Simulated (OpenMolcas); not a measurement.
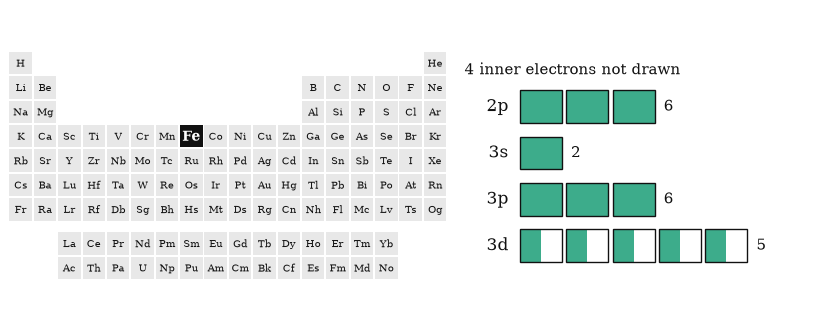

Left, the place of iron in the periodic table; right, the outer shells of the leading configuration of the lowest level: a box for each of the 2l + 1 orbitals, shaded by the share of the shell that is filled, with the electron count at the right.

# Multiconfigurational calculation for Fe³⁺ (part 1 of 2)

- system: Fe³⁺, among 4 point charges of −1.5 e at 1.82 Å, tetrahedron (Td), whose field is part of the energies.
- method: state-averaged CASSCF, active space 5 electrons in the shell 3d, basis ANO-RCC-VDZP, DKH2 scalar Hamiltonian, spin-orbit coupling by RASSI with atomic mean-field integrals (OpenMolcas)

## The input
```
&GATEWAY
Coord
1

Fe 0.0 0.0 0.0
Basis=ANO-RCC-VDZP
Group=NoSym
NoMove
AngMom=0.0 0.0 0.0
AMFI
XField
4 Angstrom 0
1.050777 1.050777 1.050777 -1.500000
1.050777 -1.050777 -1.050777 -1.500000
-1.050777 1.050777 -1.050777 -1.500000
-1.050777 -1.050777 1.050777 -1.500000
&SEWARD
&RASSCF
FileOrb=start.orb
Symmetry=1
Spin=6
nActEl=5 0 0
Inactive=9
Ras2=5
CIRoot=1 1 1
SDav=1
CIMx=300
Iter=120 100
PrWF=0.3
OrbListing=Nothing
MaxOrb=0
>>> COPY $Project.JobIph JOB001
&RASSCF
FileOrb=start.orb
Symmetry=1
Spin=4
nActEl=5 0 0
Inactive=9
Ras2=5
CIRoot=24 24 1
SDav=24
CIMx=300
Iter=120 100
PrWF=0.3
OrbListing=Nothing
MaxOrb=0
>>> COPY $Project.JobIph JOB002
&RASSCF
FileOrb=start.orb
Symmetry=1
Spin=2
nActEl=5 0 0
Inactive=9
Ras2=5
CIRoot=75 75 1
SDav=75
CIMx=300
Iter=120 100
PrWF=0.3
OrbListing=Nothing
MaxOrb=0
>>> COPY $Project.JobIph JOB003
&RASSI
NrOfJobIphs=3 1 24 75
1
1 2 3 4 5 6 7 8 9 10 11 12 13 14 15 16 17 18 19 20 21 22 23 24
1 2 3 4 5 6 7 8 9 10 11 12 13 14 15 16 17 18 19 20 21 22 23 24 25 26 27
28 29 30 31 32 33 34 35 36 37 38 39 40 41 42 43 44 45 46 47 48 49 50 51
52 53 54 55 56 57 58 59 60 61 62 63 64 65 66 67 68 69 70 71 72 73 74 75
IphNames
JOB001
JOB002
JOB003
EJob
SpinOrbit
DIPRint=1.0
SOCoupling=1000.0
Subsets=2
Property=9
'ANGMOM' 1 'ANGMOM' 2 'ANGMOM' 3 'MLTPL  1' 1 'MLTPL  1' 2 'MLTPL  1' 3
'AMFI' 1 'AMFI' 2 'AMFI' 3
SOProperty=3
'ANGMOM' 1 'ANGMOM' 2 'ANGMOM' 3
```

The file start.orb holds starting orbitals from an earlier step. A driver script formed the levels outside the program, from RASSI's spin-orbit matrix and the active-space energies, averaged over the components of each term or state.

## Log (extracts)
```
--- SEWARD ---
Basis set label: FE.ANO-RCC...5S4P2D1F.

      Electronic valence basis set:
      ------------------
      Associated Effective Charge  26.000000 au
      Associated Actual Charge     26.000000 au
      Nuclear Model: Point charge

      Shell  nPrim  nBasis  Cartesian Spherical Contaminant
         s      21       5        X
         p      15       4        X
         d      10       2                 X
         f       6       1                 X
                  Relativistic Douglas-Kroll-Hess integrals:
                    - DKH order of Hamiltonian: 2
                    - DKH order of Properties : 0
                  Atomic mean-field integrals
--- RASSCF ---
Wave function specifications:
      -----------------------------

      Number of closed shell electrons          18
      Number of electrons in active shells       5
      Max number of holes in RAS1 space          0
      Max nr of electrons in RAS3 space          0
      Number of inactive orbitals                9
      Number of active orbitals                  5
      Number of secondary orbitals              20
      Spin quantum number                      2.5
      State symmetry                             1
Orbital specifications:
      -----------------------

      Symmetry species                           1
                                                 a
      Frozen orbitals                            0
      Inactive orbitals                          9
      Active orbitals                            5
      RAS1 orbitals                              0
      RAS2 orbitals                              5
      RAS3 orbitals                              0
      Secondary orbitals                        20
      Deleted orbitals                           0
      Number of basis functions                 34
      Number of CSFs                             1
      Number of root(s) required                 1
      Iter CI   SX   CI       RASSCF       Energy    max ROT     max BLB   max BLB  Level Ln srch  Step   QN
          iter iter root      energy       change     param      element    value   shift minimum  type update
 Nr of preliminary CI iterations:   1
      Total energies have been shifted. Add                -1000.00 au
        1   1    7    1  -274.43321422    0.00E+00  -1.85E-01*   7  20 1 -3.81E-01*  0.00   0.00    SX    NO
        2   1    7    1  -274.67834038   -2.45E-01* -6.22E-02    9  22 1  2.79E-01*  0.18   0.00    SX    NO
        3   1    7    1  -274.70643232   -2.81E-02*  4.22E-02    9  22 1 -9.50E-02*  0.01   0.00    SX    NO
        4   1    7    1  -274.71188670   -5.45E-03* -2.58E-02    8  21 1  6.79E-02*  0.10   0.00    SX    NO
        5   1    6    1  -274.71441709   -2.53E-03* -9.46E-03    9  22 1 -4.08E-02*  0.04   0.63    QN   YES
        6   1    5    1  -274.71586993   -1.45E-03*  2.30E-04    8  21 1 -1.21E-03*  0.06   1.03    QN   YES
        7   1    5    1  -274.71587096   -1.03E-06* -4.02E-05    8  13 1  6.30E-05   0.06   1.01    QN   YES
        8   1    4    1  -274.71587097   -1.12E-08*  1.07E-05    9  10 1  1.98E-05   0.06   1.01    QN   YES
        9   1    3    1  -274.71587097   -1.05E-09  -1.75E-06    9  10 1  3.20E-06   0.06   1.17    QN   YES
      Convergence after  9 iterations
       10   1    3    1  -274.71587097   -2.80E-11  -1.75E-06    9  23 1 -3.09E-07   0.06   1.17    QN   YES
      Natural orbitals and occupation numbers for root  1
      sym 1:   1.000000   1.000000   1.000000   1.000000   1.000000
::    RASSCF root number  1 Total energy:  -1274.71587097
--- RASSCF ---
Wave function specifications:
      -----------------------------

      Number of closed shell electrons          18
      Number of electrons in active shells       5
      Max number of holes in RAS1 space          0
      Max nr of electrons in RAS3 space          0
      Number of inactive orbitals                9
      Number of active orbitals                  5
      Number of secondary orbitals              20
      Spin quantum number                      1.5
      State symmetry                             1
Orbital specifications:
      -----------------------

      Symmetry species                           1
                                                 a
      Frozen orbitals                            0
      Inactive orbitals                          9
      Active orbitals                            5
      RAS1 orbitals                              0
      RAS2 orbitals                              5
      RAS3 orbitals                              0
      Secondary orbitals                        20
      Deleted orbitals                           0
      Number of basis functions                 34
      Number of CSFs                            24
      Number of root(s) required                24
      Iter CI   SX   CI       RASSCF       Energy    max ROT     max BLB   max BLB  Level Ln srch  Step   QN
          iter iter root      energy       change     param      element    value   shift minimum  type update
 Nr of preliminary CI iterations:   1
      Total energies have been shifted. Add                -1000.00 au
        1   1    6    0  -274.49949858    0.00E+00   1.73E-02   10  23 1 -2.36E-02*  0.06   0.00    SX    NO
        2   1    6    0  -274.50067647   -1.18E-03* -7.53E-03    8  21 1 -2.51E-02*  0.03   0.00    SX    NO
        3   1    6    0  -274.50090233   -2.26E-04*  5.46E-03    8  21 1  1.28E-02*  0.05   0.00    SX    NO
        4   1    6    0  -274.50099629   -9.40E-05* -3.45E-03    8  21 1 -8.77E-03*  0.04   0.00    SX    NO
        5   1    6    0  -274.50103453   -3.82E-05*  1.36E-03    8  21 1  5.63E-03*  0.05   0.60    QN   YES
        6   1    4    0  -274.50106299   -2.85E-05* -1.42E-05    8  21 1  3.89E-05   0.04   1.01    QN   YES
        7   1    2    0  -274.50106299   -2.44E-09   2.66E-07    8  21 1 -1.69E-06   0.04   1.00    QN   YES
      Convergence after  7 iterations
        8   1    2    0  -274.50106299   -5.23E-12   2.66E-07    8  21 1 -2.82E-07   0.04   1.00    QN   YES
      Natural orbitals and occupation numbers for root  1
      sym 1:   0.580301   0.994447   1.011475   0.993553   1.420224
      Natural orbitals and occupation numbers for root  2
      sym 1:   1.050671   0.617661   1.386159   0.955288   0.990221
      Natural orbitals and occupation numbers for root  3
      sym 1:   1.044917   0.962383   1.391442   0.612329   0.988928
::    RASSCF root number  1 Total energy:  -1274.54791856
::    RASSCF root number  2 Total energy:  -1274.54791856
::    RASSCF root number  3 Total energy:  -1274.54791856
::    RASSCF root number  4 Total energy:  -1274.54642149
::    RASSCF root number  5 Total energy:  -1274.54628261
::    RASSCF root number  6 Total energy:  -1274.54628261
::    RASSCF root number  7 Total energy:  -1274.54628261
::    RASSCF root number  8 Total energy:  -1274.54620612
::    RASSCF root number  9 Total energy:  -1274.54620612
::    RASSCF root number 10 Total energy:  -1274.51850194
::    RASSCF root number 11 Total energy:  -1274.51850194
::    RASSCF root number 12 Total energy:  -1274.51850194
::    RASSCF root number 13 Total energy:  -1274.50541289
::    RASSCF root number 14 Total energy:  -1274.50541289
::    RASSCF root number 15 Total energy:  -1274.50541289
::    RASSCF root number 16 Total energy:  -1274.50525359
::    RASSCF root number 17 Total energy:  -1274.50525359
::    RASSCF root number 18 Total energy:  -1274.43337644
::    RASSCF root number 19 Total energy:  -1274.43159517
::    RASSCF root number 20 Total energy:  -1274.43159517
::    RASSCF root number 21 Total energy:  -1274.43159517
::    RASSCF root number 22 Total energy:  -1274.43122029
::    RASSCF root number 23 Total energy:  -1274.43122029
::    RASSCF root number 24 Total energy:  -1274.43122029
--- RASSCF ---
Wave function specifications:
      -----------------------------

      Number of closed shell electrons          18
      Number of electrons in active shells       5
      Max number of holes in RAS1 space          0
      Max nr of electrons in RAS3 space          0
      Number of inactive orbitals                9
      Number of active orbitals                  5
      Number of secondary orbitals              20
      Spin quantum number                      0.5
      State symmetry                             1
Orbital specifications:
      -----------------------

      Symmetry species                           1
                                                 a
      Frozen orbitals                            0
      Inactive orbitals                          9
      Active orbitals                            5
      RAS1 orbitals                              0
      RAS2 orbitals                              5
      RAS3 orbitals                              0
      Secondary orbitals                        20
      Deleted orbitals                           0
      Number of basis functions                 34
      Number of CSFs                            75
      Number of root(s) required                75
      Iter CI   SX   CI       RASSCF       Energy    max ROT     max BLB   max BLB  Level Ln srch  Step   QN
          iter iter root      energy       change     param      element    value   shift minimum  type update
 Nr of preliminary CI iterations:   1
      Total energies have been shifted. Add                -1000.00 au
        1   1    6    0  -274.37312172    0.00E+00  -1.02E-02   13  26 1 -1.43E-02*  0.04   0.00    SX    NO
        2   1    6    0  -274.37354230   -4.21E-04* -4.56E-03    8  21 1 -1.51E-02*  0.02   0.00    SX    NO
        3   1    6    0  -274.37362754   -8.52E-05* -3.34E-03    8  21 1  7.93E-03*  0.04   0.00    SX    NO
        4   1    6    0  -274.37366400   -3.65E-05* -2.16E-03    8  21 1 -5.54E-03*  0.03   0.00    SX    NO
        5   1    6    0  -274.37367960   -1.56E-05* -8.62E-04    8  21 1  3.63E-03*  0.03   0.60    QN   YES
        6   1    4    0  -274.37369192   -1.23E-05*  6.06E-06    8  21 1  1.54E-05   0.03   1.01    QN   YES
        7   1    2    0  -274.37369192   -4.71E-10   1.34E-07    8  21 1 -8.76E-07   0.03   1.01    QN   YES
      Convergence after  7 iterations
        8   1    2    0  -274.37369192    6.82E-13   1.34E-07    8  21 1 -1.41E-07   0.03   1.01    QN   YES
      Natural orbitals and occupation numbers for root  1
      sym 1:   0.772941   0.952849   1.280371   0.773072   1.220767
      Natural orbitals and occupation numbers for root  2
      sym 1:   0.952661   0.773098   1.280401   0.773207   1.220633
      Natural orbitals and occupation numbers for root  3
      sym 1:   0.773225   0.952631   1.220611   0.773127   1.280406
::    RASSCF root number  1 Total energy:  -1274.47627969
::    RASSCF root number  2 Total energy:  -1274.47627969
::    RASSCF root number  3 Total energy:  -1274.47627969
::    RASSCF root number  4 Total energy:  -1274.47552207
::    RASSCF root number  5 Total energy:  -1274.47552207
::    RASSCF root number  6 Total energy:  -1274.47552207
::    RASSCF root number  7 Total energy:  -1274.47539991
::    RASSCF root number  8 Total energy:  -1274.47470054
::    RASSCF root number  9 Total energy:  -1274.47470054
::    RASSCF root number 10 Total energy:  -1274.47470054
::    RASSCF root number 11 Total energy:  -1274.47467977
::    RASSCF root number 12 Total energy:  -1274.47437879
::    RASSCF root number 13 Total energy:  -1274.47437879
::    RASSCF root number 14 Total energy:  -1274.44671830
::    RASSCF root number 15 Total energy:  -1274.44671830
::    RASSCF root number 16 Total energy:  -1274.44671830
::    RASSCF root number 17 Total energy:  -1274.44223076
::    RASSCF root number 18 Total energy:  -1274.44223076
::    RASSCF root number 19 Total energy:  -1274.43713379
::    RASSCF root number 20 Total energy:  -1274.43713379
::    RASSCF root number 21 Total energy:  -1274.43713379
::    RASSCF root number 22 Total energy:  -1274.43593670
::    RASSCF root number 23 Total energy:  -1274.43358458
::    RASSCF root number 24 Total energy:  -1274.43358458
::    RASSCF root number 25 Total energy:  -1274.43358458
::    RASSCF root number 26 Total energy:  -1274.41989923
::    RASSCF root number 27 Total energy:  -1274.41989923
::    RASSCF root number 28 Total energy:  -1274.41989923
::    RASSCF root number 29 Total energy:  -1274.41910759
::    RASSCF root number 30 Total energy:  -1274.41910759
--- RASSI ---
SPIN-FREE ENERGIES:
  (Shifted by EMIN (a.u.) =      -1274.7158709728)

 SF State       Relative EMIN(au)   Rel lowest level(eV)    D:o, cm**(-1)      L_eff

     1             0.0000000000        0.0000000000              0.0000         0.0
     2             0.1679524119        4.5702179524          36861.2937         3.9
     3             0.1679524119        4.5702179524          36861.2937         3.9
     4             0.1679524119        4.5702179524          36861.2937         3.9
     5             0.1694494850        4.6109553848          37189.8632         4.0
     6             0.1695883671        4.6147345589          37220.3443         4.0
     7             0.1695883671        4.6147345589          37220.3443         4.0
     8             0.1695883671        4.6147345589          37220.3443         4.0
     9             0.1696648508        4.6168157869          37237.1306         4.0
    10             0.1696648508        4.6168157869          37237.1306         4.0
    11             0.1973690279        5.3706848506          43317.4946         1.3
    12             0.1973690279        5.3706848506          43317.4946         1.3
    13             0.1973690279        5.3706848506          43317.4946         1.3
    14             0.2104580791        5.7268560779          46190.2093         2.0
    15             0.2104580791        5.7268560779          46190.2093         2.0
    16             0.2104580791        5.7268560779          46190.2093         2.0
    17             0.2106173784        5.7311908336          46225.1715         2.0
    18             0.2106173784        5.7311908336          46225.1715         2.0
    26             0.2395912800        6.5196108620          52584.2079         5.9
    27             0.2395912800        6.5196108620          52584.2079         5.9
    28             0.2395912800        6.5196108620          52584.2079         5.9
    29             0.2403488978        6.5402266908          52750.4857         6.0
    30             0.2403488978        6.5402266908          52750.4857         6.0
    31             0.2403488978        6.5402266908          52750.4857         6.0
    32             0.2404710671        6.5435510891          52777.2988         5.9
    33             0.2411704294        6.5625817059          52930.7911         6.0
    34             0.2411704294        6.5625817059          52930.7911         6.0
    35             0.2411704294        6.5625817059          52930.7911         6.0
    36             0.2411911992        6.5631468805          52935.3495         6.0
    37             0.2414921860        6.5713371497          53001.4085         6.0
    38             0.2414921860        6.5713371497          53001.4085         6.0
    39             0.2691526695        7.3240172494          59072.1829         2.5
    40             0.2691526695        7.3240172494          59072.1829         2.5
    41             0.2691526695        7.3240172494          59072.1829         2.5
    42             0.2736402164        7.4461296208          60057.0856         2.2
    43             0.2736402164        7.4461296208          60057.0856         2.2
    44             0.2787371785        7.5848250245          61175.7395         3.0
    45             0.2787371785        7.5848250245          61175.7395         3.0
    46             0.2787371785        7.5848250245          61175.7395         3.0
    47             0.2799342770        7.6173997353          61438.4723         3.1
Eigenvalues of complex Hamiltonian:
   -----------------------------------
  (Shifted by EMIN (a.u.) =      -1274.7158709728)

 SO State       Relative EMIN(au)   Rel lowest level(eV)    D:o, cm**(-1)     J-value
```

(Continued in part 2.) Outcome of the run: converged.

Time and hardware: a run of the OpenMolcas calculation behind this needed 21 s (wall time) on one thread (processor not recorded).
